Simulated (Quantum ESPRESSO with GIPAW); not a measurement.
# La₂Zr₂O₇: what parts the ¹⁷O shieldings of O(1) and O(2)

La₂Zr₂O₇ (space group Fd3̄m, No. 227). Shieldings were computed by the GIPAW method with PBEsol in Quantum ESPRESSO, after the atoms had been relaxed in the given cell. The method adds up four parts: the currents of the core electrons, of the valence electrons as smooth waves, and two corrections for what these waves miss close to the nucleus, one diamagnetic and one paramagnetic.

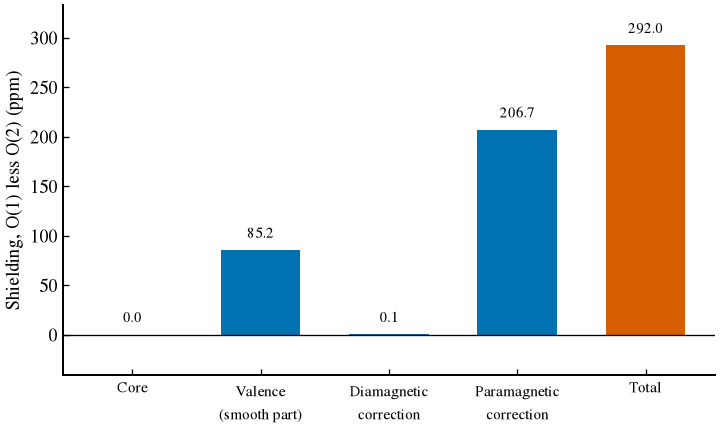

```
site                           neighbours   core  valence  diamagnetic corr. paramagnetic corr. shielding (ppm)
O(2)                    four La at 2.34 Å  270.5   −155.5               17.3              −649.9           −517.6
O(1)  two Zr and two La at 2.10 to 2.63 Å  270.5    −70.3               17.4              −443.2           −225.6
```

O(1) is shielded by 292.0 ppm more than O(2). Most of this, 206.7 ppm, comes from the paramagnetic correction. The core part is that of the free atom and so the same on both. Paramagnetic currents need empty states that the field can mix in, so they answer to bonding far more than diamagnetic ones do.

Measured cost of this study's runs, whether or not they are used above (PBEsol, La2Zr2O7, 22 atoms, k-mesh 3×3×3, cutoff 60 Ry), all on 4 MPI ranks of Arm Neoverse V1, shared host:

| program | run | wall time |
| --- | --- | --- |
| Quantum ESPRESSO's pw.x | SCF | 14 min |
| Quantum ESPRESSO's gipaw.x | NMR shieldings | 58 min |

Each time is that of one step. Some steps read the files of earlier runs, which need not all be listed here.

[This study's Quantum ESPRESSO runs used a patched development version (8.0dev).]
